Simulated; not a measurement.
**C5H8: vertical energies of changing the electron count, by script**

What does it cost to change the electron count of C5H8? Wanted for C5H8: vertical energies of changing the electron count. SMILES: CC=CC=C.

All numbers are computed with an electronic-structure code through its Python package. Level of theory: PBE0/def2-SVPD.

**The experiment to reproduce.**

From “Vacuum Ultraviolet Photoionization Study on the Decomposition of JP-10 (exo-Tetrahydrodicyclopentadiene) in a High-Temperature Chemical Reactor: Product Identification and Branching Ratios”, 2018, arxiv:1808.07681, for the gas of C5H8: ionisation energy 8.59 eV.

How close the calculation comes is told below.

### Step 1. Starting point

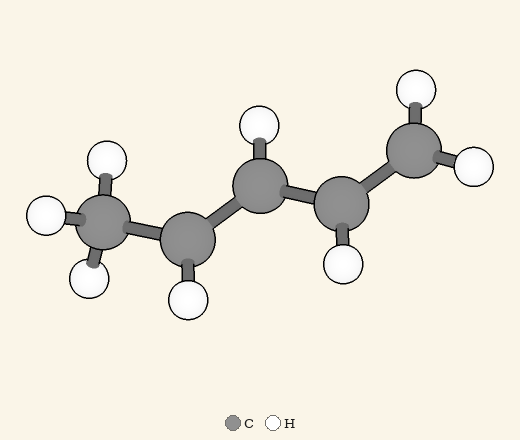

The starting structure, viewed from a chosen angle; carbon grey, hydrogen white.

No structure file is read: the coordinates are typed or built in the script.

### Step 2. The script

The input, ip_c5h8.py:

```python
"""Vertical ionisation energy and electron affinity of C5H8."""

import dft

BASIS_SET = "def2-SVPD"
XC = "pbe0"


def energy_of(molecule, charge=0, unpaired=0):
    calc = molecule.calculation().basis(gaussian=BASIS_SET).functional(XC)
    if charge:
        calc = calc.charge(charge)
    if unpaired:
        calc = calc.spin("collinear", total=unpaired)
    return calc.run(threads=1).report["free_energy_ev"]

geometry = (
    dft.Crystal.molecule()
    .atom("C", [2.1978, -0.6496, -0.3541])
    .atom("C", [0.9866, 0.2256, -0.3585])
    .atom("C", [-0.2088, -0.1537, 0.1167])
    .atom("C", [-1.3659, 0.7085, 0.1025])
    .atom("C", [-2.5598, 0.3333, 0.5757])
    .atom("H", [2.5554, -0.7955, -1.3779])
    .atom("H", [1.9969, -1.6338, 0.0808])
    .atom("H", [2.9965, -0.177, 0.2256])
    .atom("H", [1.119, 1.2201, -0.7785])
    .atom("H", [-0.3322, -1.1507, 0.5353])
    .atom("H", [-1.2523, 1.7072, -0.314])
    .atom("H", [-2.7299, -0.6502, 1.0019])
    .atom("H", [-3.4033, 1.0158, 0.5445])
)

# total-energy differences at one geometry
parent = energy_of(geometry, 0, 0)
cation = energy_of(geometry, 1, 1)
print(f"E(N)   = {parent:.5f} eV")
print(f"E(N-1) = {cation:.5f} eV  (1 unpaired)")
print(f"vertical ionisation energy {cation - parent:.3f} eV")
anion = energy_of(geometry, -1, 1)
print(f"E(N+1) = {anion:.5f} eV  (1 unpaired)")
print(f"vertical electron affinity {parent - anion:.3f} eV" + ("" if anion < parent else " (unbound in this basis)"))
print(f"fundamental gap IP - EA = {cation + anion - 2 * parent:.3f} eV")
```

### Step 3. The calls as engine input

The engine receives this input (first run):

```yaml
crystal:
  periodic: [false, false, false]
  atoms:
    - { symbol: C, position_ang: [2.1978, -0.6496, -0.3541] }
    - { symbol: C, position_ang: [0.9866, 0.2256, -0.3585] }
    - { symbol: C, position_ang: [-0.2088, -0.1537, 0.1167] }
    - { symbol: C, position_ang: [-1.3659, 0.7085, 0.1025] }
    - { symbol: C, position_ang: [-2.5598, 0.3333, 0.5757] }
    - { symbol: H, position_ang: [2.5554, -0.7955, -1.3779] }
    - { symbol: H, position_ang: [1.9969, -1.6338, 0.0808] }
    - { symbol: H, position_ang: [2.9965, -0.177, 0.2256] }
    - { symbol: H, position_ang: [1.119, 1.2201, -0.7785] }
    - { symbol: H, position_ang: [-0.3322, -1.1507, 0.5353] }
    - { symbol: H, position_ang: [-1.2523, 1.7072, -0.314] }
    - { symbol: H, position_ang: [-2.7299, -0.6502, 1.0019] }
    - { symbol: H, position_ang: [-3.4033, 1.0158, 0.5445] }
basis:
  gaussian:
    orbitals: def2-SVPD
hamiltonian:
  xc: pbe0
```

### Step 4. Running it

Started as:

```sh
> python ip_c5h8.py
```

The log of the run:

```text
E(N)   = -5304.35900 eV
E(N-1) = -5295.97343 eV  (1 unpaired)
vertical ionisation energy 8.386 eV
E(N+1) = -5303.16218 eV  (1 unpaired)
vertical electron affinity -1.197 eV (unbound in this basis)
fundamental gap IP - EA = 9.582 eV
```

Wall time 35 s (1 thread of Intel Xeon Platinum 8259CL at 2.50GHz (Skylake/Cascade Lake), shared host); peak memory 0.49 GiB.

### Step 5. Inputs of later runs

The engine's inputs for the other runs:

Run 2, against run 1:

```diff
@@ -21,0 +22,4 @@
+magnetization:
+  spin_polarized: true
+  initial_magnetization: 1.0
+total_charge: 1.0
```

Run 3, against run 1:

```diff
@@ -21,0 +22,4 @@
+magnetization:
+  spin_polarized: true
+  initial_magnetization: 1.0
+total_charge: -1.0
```

### Step 6. The engine's runs

From the records of these 3 runs:

```
run           system  unpaired or total moment  energy (eV)  <S²>  SCF cycles  CPU time (s)
  1             C5H8                   not set   -5304.3590  0.00          17           5.2
  2  C5H8, charge +1                         1   -5295.9734  0.77          21            11
  3  C5H8, charge -1                         1   -5303.1622  0.76          34            18
```

Totals carry meaning only in balanced differences at one level of theory.

### Step 7. Outcome

| quantity | value |
| --- | --- |
| vertical ionisation energy | 8.386 eV |
| vertical electron affinity | -1.197 eV |
| runs compared | 3 |

**Reading.** The ionisation energy is a difference of two total energies at the neutral geometry. Measured ionisation energy of C5H8: 8.59 eV (quoted in “Vacuum Ultraviolet Photoionization Study on the Decomposition of JP-10 (exo-Tetrahydrodicyclopentadiene) in a High-Temperature Chemical Reactor: Product Identification and Branching Ratios”, 2018, arxiv:1808.07681). This calculation gives 8.39 eV (-2.4 %). The calculated value is vertical, at the geometry of the script. The added electron isn't bound in this basis, so the negative affinity reflects the basis as much as the molecule. At this unrelaxed geometry removing an electron costs 8.39 eV and an added one is unbound in this basis (by 1.20 eV). Notes:
- The geometry is a force-field or estimated start, not a minimum of this method, and the basis set is short of its limit. All parts are taken at fixed geometry, without zero-point energy. At an unrelaxed start these energies can be a whole eV from those at the minimum, and a small affinity can change sign.
- A negative electron affinity means that the anion is unbound here; its size hangs on the basis and tends to about zero as the basis grows, and so does its part in any gap built on it.
